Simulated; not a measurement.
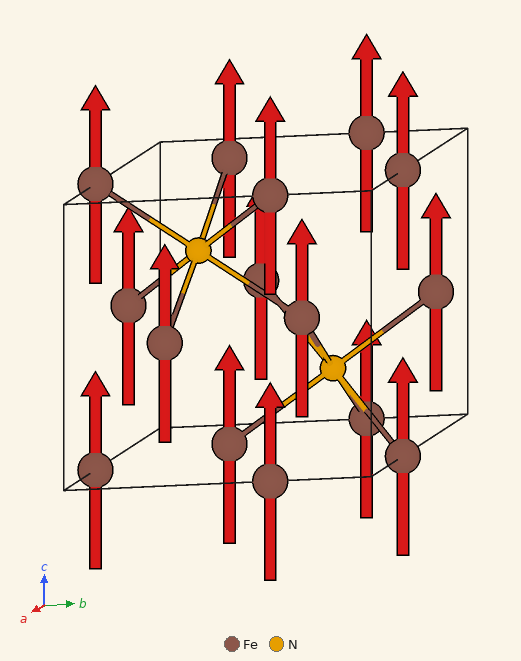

Structure drawing (ball-and-stick), viewed slightly off an axis. The frame is the simulation cell; atoms at its boundary are shown with their periodic copies. Arrows are the site magnetic moments above 0.25 μB (those induced on non-metal atoms are left out); longer means larger, and red and blue are up and down (without spin-orbit coupling the axis itself is arbitrary).

This is the state reached for Fe$_{3}$N. Method: DFT PBEsol, scalar-relativistic, plane waves, PAW; E_cut = 420 eV, a 12×12×8 sampling of the Brillouin zone, Gaussian smearing of 0.1 eV, collinear spins.

> Name the magnetic order and give the moments.

Ferromagnetic (within this cell). Site moments: 6 Fe +1.9 μB. The net spin moment of the whole cell is 11.9 μB, including what lies between the atoms and on sites without an arrow.

It goes back to a structure as deposited in the Crystallography Open Database. It was relaxed at fixed volume with DFT PBEsol, scalar-relativistic, plane waves, PAW.

At this level of theory the run's own cell isn't at rest (stretched, at -6 GPa), so its distances can differ from those at equilibrium, the more so the softer the solid, and its magnetic state may change on relaxation.

Cost: the PBEsol fixed-volume relaxation behind this (8 atoms in its input) took 4.3 min on 2 threads of Intel Xeon Platinum 8259CL (Skylake/Cascade Lake), with a peak memory of 1 GiB. The command was `dft run input.yaml --threads 2 --pin off --max-ram 5120MiB --backend cpu --events-out ev --progress --plain --runs-dir out`. The host was shared, and the program was a development build.
